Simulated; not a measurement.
# GaN: electron bands by LDA and HSE06

GaN (space group P6₃mc, No. 186), with a = 3.180 Å and c = 5.166 Å. The same cell and path were run with LDA and HSE06. Each set has its zero at its own valence-band top.

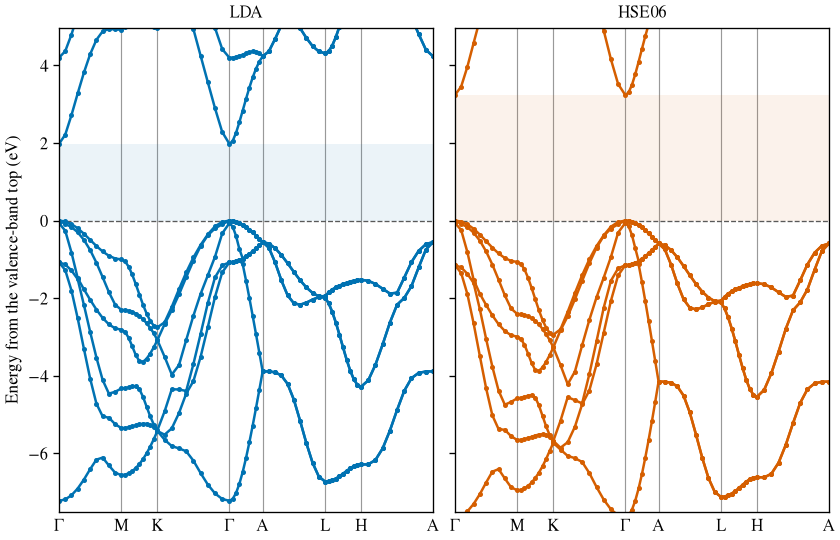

| functional | gap on the path (eV) | smallest vertical gap (eV) | valence top | conduction bottom |
| --- | --- | --- | --- | --- |
| LDA | 1.98 | 1.98 | Γ | Γ |
| HSE06 | 3.23 | 3.23 | Γ | Γ |

HSE06 gives the widest gap on this path, 3.23 eV, and LDA the narrowest, 1.98 eV: 1.25 eV apart. Both band edges stay at the same points.

Values given without a source come from calculations.

Run times and hardware (SCF and bands, GaN, 4 atoms, cutoff 420 eV), all on 1 × NVIDIA H100 80GB HBM3 (shared by up to 6 runs) with 3 threads of AMD EPYC 7R13 (Zen 3), shared host:

| level | k-mesh | wall time |
| --- | --- | --- |
| LDA | 9×9×4 | 10 s |
| HSE06 | 6×6×4 | 77 s |
